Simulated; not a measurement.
# GaP: electronic free energy of the static lattice less the lowest against volume, fitted and tested on a withheld row

System: GaP, 1 Ga and 1 P in the cell, space group F-43m. From the study “GaP: band edges against volume”.

Method: DFT r2SCAN, spin-orbit coupling, plane waves, PAW; PAW set soft_1. Settings shared by all rows: cutoff 500 eV, 8×8×8 k-mesh, Gaussian occupations, smearing width 0.01 eV, PAW set soft 1. A parabola through the 5 volumes nearest rest with the conduction minimum at Γ–X gives dE_g/dlnV = 1.67 eV at V/V0 = 1, and the pressures give a bulk modulus of 88 GPa there, so the gap moves by -19 meV/GPa. Semilocal functionals usually give gaps that are too small, and light masses that are too light along with them.

Each row is one run; the cell is scaled evenly and the fractional positions agree within 0.0002.

The table, with one value held back (times on 4 threads of Intel Xeon at 2.50GHz (Skylake/Cascade Lake), shared host):

| volume (Å³/atom) | electronic free energy of the static lattice less the lowest (meV/atom) | time |
| --- | --- | --- |
| 17.821 | 100.3 | 32 s |
| 18.429 | 53.2 | 32 s |
| 19.036 | 22.3 | 35 s |
| 19.441 | 9.6 | 37 s |
| 19.846 | 2.3 | 39 s |
| 20.252 | 0.0 | 42 s |
| 20.657 | 2.1 | 39 s |
| 21.062 | ? | 39 s |
| 21.467 | 18.0 | 35 s |

What electronic free energy of the static lattice less the lowest should the row at volume = 21.062 Å³/atom hold? Fit a suitable law to the other rows.

**Law.** Energy against volume follows the Birch–Murnaghan form, which is a polynomial in the Eulerian strain: third order, a cubic in t = (V/19.846)^(−2/3) − 1. In symbols, E = c0 + c1 t + c2 t² + c3 t³, with electronic free energy of the static lattice less the lowest in meV/atom.

**Fit.** Least squares on 8 rows gives c0 = 2.3037, c1 = 346.096, c2 = 12917.6 and c3 = 1891.4.

| volume (Å³/atom) | t | computed | fit | computed − fit |
| --- | --- | --- | --- | --- |
| 17.821 | 0.074387 | 100.3 | 100.31 | -0.01 |
| 18.429 | 0.050624 | 53.2 | 53.18 | 0.02 |
| 19.036 | 0.02817 | 22.3 | 22.35 | -0.05 |
| 19.441 | 0.01384 | 9.6 | 9.57 | 0.03 |
| 19.846 | 0 | 2.3 | 2.30 | 0.00 |
| 20.252 | -0.01341 | 0.0 | -0.02 | 0.02 |
| 20.657 | -0.026348 | 2.1 | 2.12 | -0.02 |
| 21.467 | -0.050997 | 18.0 | 18.00 | 0.00 |

The slope vanishes at t = -0.01344, so the minimum lies at V = 19.846 × (1 + t)^(−3/2) = 20.25 Å³/atom. There B = V d²E/dV² = (4/9)(1 + t)² (d²E/dt²) / V = 87.9 GPa.

**Prediction.** At volume = 21.062 Å³/atom, t = -0.03887, so the law predicts 8.26 meV/atom. The computed value is 8.3 meV/atom, within one unit of its last digit of the prediction. The row lies between fitted rows, so this is an interpolation. The miss is of the size of the rounding of the printed values.

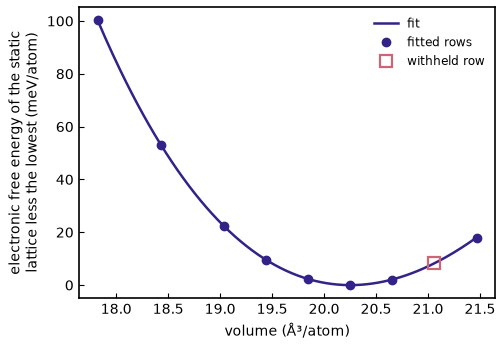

The rows, the fitted law and the withheld row.

[Hosts, paths, dates, database ids (printed as entryN), source tags and the programs' standing remarks are cut or masked in the printed files.]
